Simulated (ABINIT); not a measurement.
# NaH (Fm-3m): G0W0 with ABINIT, start to end, part 3 of 3

Wanted: ground state, empty states, screening and self-energy for NaH (Fm-3m).

ABINIT 10.8.3; PBE and many-body steps on it, plane waves. Known limits of the many-body steps: not at the basis limit; coarse k mesh.

So far. Step 4 (Empty states on the mesh, 4×4×4 mesh, 29 bands): On this mesh the gap is 3.829 eV. Step 5 (Screening, 4×4×4 mesh, 25 bands, screening to 108.8 eV): Local fields lower ε∞ by 10 %. On a Γ-centred mesh this coarse the value itself is usually too large, while a short band sum pulls it down.

**6. Self-energy, 4×4×4 mesh, 25 bands, screening to 108.8 eV**

The self-energy is evaluated for the states that the input lists, and the levels follow from it, in one-shot runs by the linearised quasiparticle equation.

This step: G0W0 on PBE, plane waves, norm-conserving pseudopotentials.

run.abi

```
acell 3*1.0 Angstrom
rprim 
  -0.000000000000 2.386421665200 2.386421665200
  2.386421665200 -0.000000000000 2.386421665200
  2.386421665200 2.386421665200 -0.000000000000
ntypat 2
znucl 11 1
natom 2
typat 1 2
xred 
  0.000000000000 0.000000000000 0.000000000000
  0.500000000000 0.500000000000 0.500000000000
pp_dirpath "pseudos"
pseudos "Na.upf, H.upf"
ecut 38
ngkpt 4 4 4
nshiftk 1
shiftk 0 0 0
kptopt 1
chksymbreak 0
istwfk *1
occopt 1
irdwfk 1
optdriver 4
nband 25
gwcalctyp 0
ecutsigx 38
symsigma 1
nkptgw 3
kptgw 
  -0.2500000000 0.5000000000 0.2500000000
  0.5000000000 0.0000000000 0.0000000000
  0.0000000000 0.0000000000 0.0000000000
bdgw 
  4 7
  3 7
  2 9
ecuteps 4
irdscr 1
ppmodel 1
indata_prefix "in"
outdata_prefix "out"
tmpdata_prefix "tmp"
```

On the command line:

```sh
OMP_NUM_THREADS=1 mpirun -n 4 abinit run.abi > log
```

Numbers of over 12 decimals in the logs are rounded to 6 here.

Log:

```text
.Version 10.8.3 of ABINIT. v10.8.2 released Aug 2026.

 Symmetries : space group Fm -3 m (#225); Bravais cF (face-center cubic)
[... echo of the input left out ...]
== DATASET  1 ==================================================================
-   mpi_nproc: 4, omp_nthreads: 1 (-1 if OMP is not activated)

--- !DatasetInfo
iteration_state: {dtset: 1, }
dimensions: {natom: 2, nkpt: 8, mband: 25, nsppol: 1, nspinor: 1, nspden: 1, mpw: 2085, }
cutoff_energies: {ecut:  38.0, pawecutdg:  -1.0, }
electrons: {nelect:   1.00000000E+01, charge:   0.00000000E+00, occopt:   1.00000000E+00, tsmear:   1.00000000E-02, }

 SIGMA: Calculation of the GW corrections

 Based on a program developped by R.W. Godby, V. Olevano, G. Onida, and L. Reining.
 Incorporated in ABINIT by V. Olevano, G.-M. Rignanese, and M. Torrent.
.Using double precision arithmetic ; gwpc =  8

[... cell and pseudopotentials left out ...]
--------------------------------------------------------------------------------

 ==== K-mesh for the wavefunctions ====
 Number of points in the irreducible wedge :     8
[... list of points left out ...]
 Together with 48 symmetry operations and time-reversal symmetry
 yields    64 points in the full Brillouin Zone.

 ==== Q-mesh for screening function ====
 Number of points in the irreducible wedge :     8
[... list of points left out ...]
 Together with 48 symmetry operations and time-reversal symmetry
 yields    64 points in the full Brillouin Zone.

 vcoul_init : cutoff-mode = AUXILIARY_FUNCTION
 q-points for optical limit:   1
     1)      0.000010    0.000020    0.000030
 setmesh: FFT mesh size selected  =    36x   36x   36
          total number of points  =        46656

 Number of electrons calculated from density =   10.0000; Expected =   10.0000
 average of density, n =  0.054517
 r_s =    1.6360
 omega_plasma =   22.5228 [eV]

 === KS Band Gaps ===
  >>>> For spin  1
   Minimum direct gap =   4.7080 [eV], located at k-point      :   0.5000  0.0000  0.0000
   Fundamental gap    =   3.8291 [eV], Top of valence bands at :  -0.2500  0.5000  0.2500
                                       Bottom of conduction at :   0.5000  0.0000  0.0000
 SIGMA fundamental parameters:
 PLASMON POLE MODEL  1
 number of plane-waves for SigmaX                 2085
 number of plane-waves for SigmaC and W             65
 number of plane-waves for wavefunctions          2085
 number of bands                                    25
 number of independent spin polarizations            1
 number of spinorial components                      1
 number of k-points in IBZ                           8
 number of q-points in IBZ                           8
 number of symmetry operations                      48
 number of k-points in BZ                           64
 number of q-points in BZ                           64
 number of frequencies for dSigma/dE                 9
 frequency step for dSigma/dE [eV]                0.25
 number of omega for Sigma on real axis              0
 max omega for Sigma on real axis  [eV]           0.00
 zcut for avoiding poles [eV]                     0.10

 EPSILON^-1 parameters (SCR file):
 dimension of the eps^-1 matrix on file             65
 dimension of the eps^-1 matrix used                65
 number of plane-waves for wavefunctions          2085
 number of bands                                    25
 number of q-points in IBZ                           8
 number of frequencies                               2
 number of real frequencies                          1
 number of imag frequencies                          1

 matrix elements of self-energy operator (all in [eV])

 Perturbative Calculation

--- !SelfEnergy_ee
iteration_state: {dtset: 1, }
kpoint     : [  -0.250,    0.500,    0.250, ]
spin       : 1
KS_gap     :    6.132
QP_gap     :    8.351
Delta_QP_KS:    2.219
data: !SigmaeeData |
     Band     E0 <VxcDFT>   SigX SigC(E0)      Z dSigC/dE  Sig(E)    E-E0       E
        4 -22.617 -29.035 -40.946   5.256   0.791  -0.264 -34.300  -5.266 -27.882
        5  -0.504 -10.693 -14.267   1.905   0.773  -0.293 -11.984  -1.291  -1.795
        6   5.628  -7.523  -3.223  -3.167   0.819  -0.221  -6.595   0.928   6.556
        7   5.628  -7.523  -3.223  -3.167   0.819  -0.221  -6.595   0.928   6.556

--- !SelfEnergy_ee
iteration_state: {dtset: 1, }
kpoint     : [   0.500,    0.000,    0.000, ]
spin       : 1
KS_gap     :    4.708
QP_gap     :    6.949
Delta_QP_KS:    2.241
data: !SigmaeeData |
     Band     E0 <VxcDFT>   SigX SigC(E0)      Z dSigC/dE  Sig(E)    E-E0       E
        3 -22.592 -29.105 -41.016   5.263   0.798  -0.253 -34.410  -5.305 -27.897
        4 -22.592 -29.105 -41.016   5.263   0.798  -0.253 -34.410  -5.305 -27.897
        5  -1.383 -10.422 -14.338   2.092   0.770  -0.299 -11.826  -1.404  -2.787
        6   3.325  -7.310  -3.428  -2.872   0.829  -0.207  -6.473   0.837   4.162
        7  10.536  -8.696  -3.348  -4.005   0.766  -0.306  -7.668   1.028  11.564

--- !SelfEnergy_ee
iteration_state: {dtset: 1, }
kpoint     : [   0.000,    0.000,    0.000, ]
spin       : 1
KS_gap     :   14.468
QP_gap     :   17.469
Delta_QP_KS:    3.002
data: !SigmaeeData |
     Band     E0 <VxcDFT>   SigX SigC(E0)      Z dSigC/dE  Sig(E)    E-E0       E
        2 -22.579 -29.135 -41.051   5.259   0.795  -0.257 -34.429  -5.294 -27.873
        3 -22.579 -29.135 -41.051   5.259   0.795  -0.257 -34.429  -5.294 -27.873
        4 -22.579 -29.135 -41.051   5.259   0.795  -0.257 -34.429  -5.294 -27.873
        5  -4.222  -8.941 -13.920   2.769   0.730  -0.370 -10.554  -1.613  -5.835
        6  10.246 -10.810  -5.034  -3.926   0.750  -0.333  -9.422   1.389  11.635
        7  15.444  -6.474  -1.257  -4.293   0.660  -0.514  -5.864   0.610  16.054
        8  15.444  -6.474  -1.257  -4.293   0.660  -0.514  -5.864   0.610  16.054
        9  15.444  -6.474  -1.257  -4.293   0.660  -0.514  -5.864   0.610  16.054

== END DATASET(S) ==============================================================
================================================================================

 -outvars: echo values of variables after computation  --------
           etotal      0.0000000000E+00
            nband          25
             nkpt           8
          spgroup         225
 [... the other variables as echoed above ...]

 Calculation completed.
```

The job ended after 2.9 s (4 MPI ranks of Intel Xeon Platinum 8488C (Sapphire Rapids), shared host; peak memory 0.13 GiB; 11 s of CPU time).

Numbers from this step:

```yaml
g0w0_gap_on_the_points_computed: 5.957 eV
starting_gap_on_the_mesh: 3.829 eV
k_of_the_valence_top: -0.25, 0.5, 0.25
k_of_the_conduction_bottom: 0.5, 0, 0
z_at_the_valence_top: 0.773
z_at_the_conduction_bottom: 0.829
least_direct_g0w0_gap_on_the_computed_points: 6.949 eV
```

The gap on the mesh goes from 3.83 eV to 5.96 eV, a correction of +2.13 eV.

Limits: finite bands, cutoff and mesh; coarse k mesh. v1 is the top filled band, c1 the lowest empty one. Levels before and after the correction, in eV, zero at the valence-band top of each column:

|  | conduction bottom | valence top |
| --- | --- | --- |
| Kohn-Sham | 3.83 | 0.00 |
| G0W0 | 5.96 | 0.00 |

|  | level | energy (eV) |
| --- | --- | --- |
| Kohn-Sham | (-0.25 0.5 0.25) v2 | -22.113 |
| Kohn-Sham | (-0.25 0.5 0.25) v1 | 0.000 |
| Kohn-Sham | (-0.25 0.5 0.25) c1-c2 | 6.132 |
| Kohn-Sham | (0.5 0 0) v3-v2 | -22.087 |
| Kohn-Sham | (0.5 0 0) v1 | -0.879 |
| Kohn-Sham | (0.5 0 0) c1 | 3.829 |
| Kohn-Sham | (0.5 0 0) c2 | 11.040 |
| G0W0 | (-0.25 0.5 0.25) v2 | -26.087 |
| G0W0 | (-0.25 0.5 0.25) v1 | 0.000 |
| G0W0 | (-0.25 0.5 0.25) c1-c2 | 8.351 |
| G0W0 | (0.5 0 0) v3-v2 | -26.102 |
| G0W0 | (0.5 0 0) v1 | -0.992 |
| G0W0 | (0.5 0 0) c1 | 5.957 |
| G0W0 | (0.5 0 0) c2 | 13.359 |

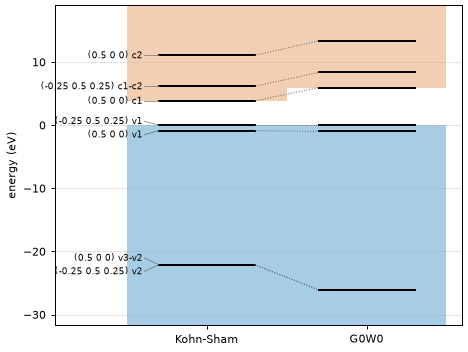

Levels before and after the correction. Shaded: valence and conduction bands.

**7. Where the time went**

Times are wall times on 4 MPI ranks of Intel Xeon Platinum 8488C (Sapphire Rapids), shared host, good to a factor of about two.

| step | time | share | memory (GiB) |
| --- | --- | --- | --- |
| ground state | 6.3 s | 31 % | 0.3 |
| bands along the symmetry lines | 5.2 s | 26 % | 0.29 |
| empty states on the mesh | 2.9 s | 14 % | 0.07 |
| screening | 2.9 s | 14 % | 0.1 |
| self-energy | 2.9 s | 14 % | 0.13 |

**8. Summary of results**

```json
{"PBE gap": "3.83 eV, indirect", "G0W0 gap on the mesh": "5.96 eV", "GW settings": "4×4×4 mesh, 25 bands, screening to 108.8 eV, Godby-Needs plasmon pole", "known limits": "not at the basis limit; coarse k mesh"}
```

In words: G0W0 moves the gap on the mesh from 3.83 eV to 5.96 eV (+2.13 eV), with Z of 0.77 and 0.83 at the edges. Local fields lower the RPA ε∞ on this mesh from 3.18 to 2.87; a Γ-centred mesh this coarse tends to raise both, most where the direct gap is narrow, while a short band sum lowers them. Only 3 of the mesh's irreducible points were corrected, so a valley elsewhere could overtake. Bands and cutoff are finite, so the gap is not at the basis limit. The miss can reach some tenths of an eV and take either sign; the mesh is an error of its own. In the G0W0 run levels were corrected at 3 k points alone, so a gap called «on the mesh» is the least over those, and an edge elsewhere would be missed. The 4×4×4 mesh is coarse for this cell, which bears on the long-range parts of exchange and screening.

[Paths, hosts, dates, memory and timing lines, banners, echoed tables and standing remarks are left out of the program output.]

[Logs are printed without paths, hosts, clocks, repeated set-up lines and the standing remarks that a program may print on its own settings, such as how far it seeks lower states.]

[Runs of the session that timed out or met a known fault of the program may be left out.]

[Hosts, paths, dates, database ids (printed as entryN), source tags and the programs' standing remarks are cut or masked in the printed files.]

[G0W0 gaps are taken among the corrected bands and points alone; a level outside them can change the order at an edge.]

[Where the unnamed code stands beside ABINIT at settings called matched, ABINIT's density can come from a denser mesh and the files from another edition; pairs whose starting gaps differed by over 0.03 eV were left out, so agreement reads better than it is.]
